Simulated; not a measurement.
Geometry relaxation, with input and output: Si$_{4}$C$_{4}$N (part 1 of 4)

Si$_{4}$C$_{4}$N (slab, 9 atoms in the cell), computed with DFT PBEsol, scalar-relativistic, plane waves, PAW, spin-polarised.

The structure derives from an entry of the Crystallography Open Database. The input holds or restrains some coordinates. Forces given for the steps count only the free coordinates. It belongs to a series of runs on one base structure; here: N over the place (1/4, 0/4) of the surface cell, its height relaxed. Figures and captions count atoms from 1; the log counts them from 0 in places.

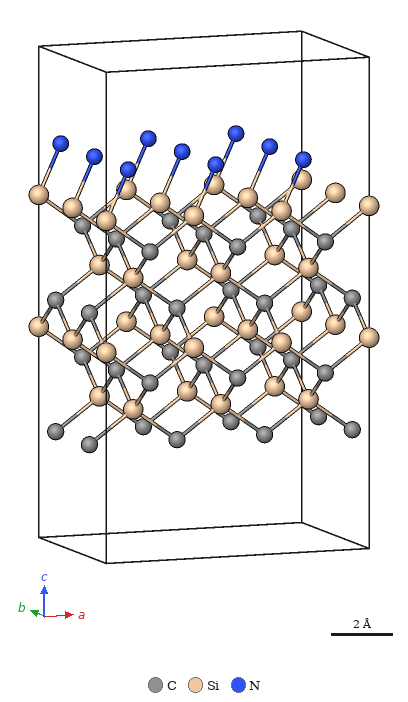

Fig. 1: The structure as given in the input (ball-and-stick view of the 3 × 2 repeat of the cell, with the vacuum cut short, seen slightly off an axis). An atom can appear more than once, as a periodic image. Near neighbours in the periodic cell (some may lie outside the picture): C has 2 Si at 1.89 Å; Si has 4 C at 1.88 to 1.89 Å; C has 4 Si at 1.88 to 1.90 Å; Si has 2 C at 1.90 Å and 1 N at 1.83 Å; N has 1 Si at 1.83 Å.

Input:
```yaml
crystal:
  lattice:
    - [3.0806203182, 0.0, 0.0]
    - [0.0, 3.0806203182, 0.0]
    - [0.0, 0.0, 26.6241463104]
  atoms:
    - { symbol: C, position: [0.0, 0.5, 0.3192590629] }
    - { symbol: Si, position: [0.5, 0.5, 0.3601679335] }
    - { symbol: C, position: [0.5, 0.0, 0.4010768042] }
    - { symbol: Si, position: [0.0, 0.0, 0.4419856749] }
    - { symbol: C, position: [0.0, 0.5, 0.4830872636] }
    - { symbol: Si, position: [0.5, 0.5, 0.5238468577] }
    - { symbol: C, position: [0.5, 0.0, 0.5645528989] }
    - { symbol: Si, position: [0.0, 0.0, 0.6062020505] }
    - { symbol: "N", position: [0.25, 0.0, 0.6685514674], spin: 3.0 }
basis:
  ecutwfc: 420
kpoints:
  mp_grid: { grid: [9, 9, 1] }
hamiltonian:
  xc: pbesol
scf:
  occupations: { method: gaussian, width: 0.05 }
output:
  forces: true
  eigenvalues: true
  populations: true
  write_density: true
  write_potential: true
  elf: true
  volumetric_format: npy
magnetization:
  spin_polarized: true
relax:
  adjacent_minimum: "off"
  f_tol: 0.02
  max_steps: 25
  constraints: [{ sites: [0, 1, 2, 3, 4, 5, 6, 7] }, { site: 8, fix: xy }]
efield:
  axis: 3
  dipole_correction: true
  ramp_width: 0.04
```

Run on 2 threads of Intel Xeon @ 2.50GHz (Skylake/Cascade Lake), 32 GiB of memory available, shared host.

Command:
```bash
dft run input.yaml --threads 2 --pin off --max-ram 5120MiB --backend cpu --events-out ev --progress --plain --runs-dir out
```

The program's output:
```
Engine: dft, x86_64-unknown-linux-gnu
Pseudopotentials: kind: paw
Pseudopotential: C, paw, valence charge 4, recommended cutoff 420 eV (normal), C.paw
Pseudopotential: Si, paw, valence charge 4, recommended cutoff 420 eV (normal), Si.paw
Pseudopotential: N, paw, valence charge 5, recommended cutoff 420 eV (normal), N.paw
Functional definition: PBEsol
  exchange = pbesol_x
  correlation = pbesol_c
Crystal: 9 atoms, lattice volume = 252.669 Å³
Basis set: ecut = 420 eV, 4985 PW (Γ), exchange–correlation on 48×48×360 points (8 copies of the dense FFT grid, shifted against one another)
Bands: 29, of which v1, the nominal top of the filled ones, is band 19 counted from 1 (18 counted from 0)
Symmetry: 2 space group operations
k-points: 25 of 81 (time reversal used)
Non-local potential: C, projectors of the file, l = 0: 2, l = 1: 2, l = 2: 1
Non-local potential: Si, projectors of the file, l = 0: 2, l = 1: 2, l = 2: 2
Non-local potential: N, projectors of the file, l = 0: 2, l = 1: 2, l = 2: 1
PAW form: soft (Blöchl's): semilocal exchange-correlation on the pseudo side does not see the compensation charge
PAW frozen core: C, regenerated for the run's functional, and the local potential with it (the file was generated under x = pbe(κ = 0.804, μ = 0.2195149727645171), c = pbe(β = 0.06672455060314922))
PAW frozen core: Si, regenerated for the run's functional, and the local potential with it (the file was generated under x = pbe(κ = 0.804, μ = 0.2195149727645171), c = pbe(β = 0.06672455060314922))
PAW frozen core: N, regenerated for the run's functional, and the local potential with it (the file was generated under x = pbe(κ = 0.804, μ = 0.2195149727645171), c = pbe(β = 0.06672455060314922))
PAW one-centre angular grid: C, 110 points (default); XC on 64 Gauss nodes
PAW one-centre angular grid: Si, 110 points (default); XC on 64 Gauss nodes
PAW one-centre angular grid: N, 110 points (default); XC on 64 Gauss nodes
Initial density: superposition of atomic densities (neutral atoms: chi_scale 0, normalization atom)
Starting moments: Σ|m| = 3 μB on 1 of 9 sites
Initial wavefunctions: pseudopotential atomic-orbital guess
Functional: x = pbesol(κ = 0.804, μ = 0.12345679012345678), c = pbesol(β = 0.046)
```

Run time: the PBEsol relaxation behind this (9 atoms in its input) took 4.2 min of wall time on 2 threads of Intel Xeon Platinum 8259CL (Skylake/Cascade Lake). The machine was shared with other jobs. The program was a development build.
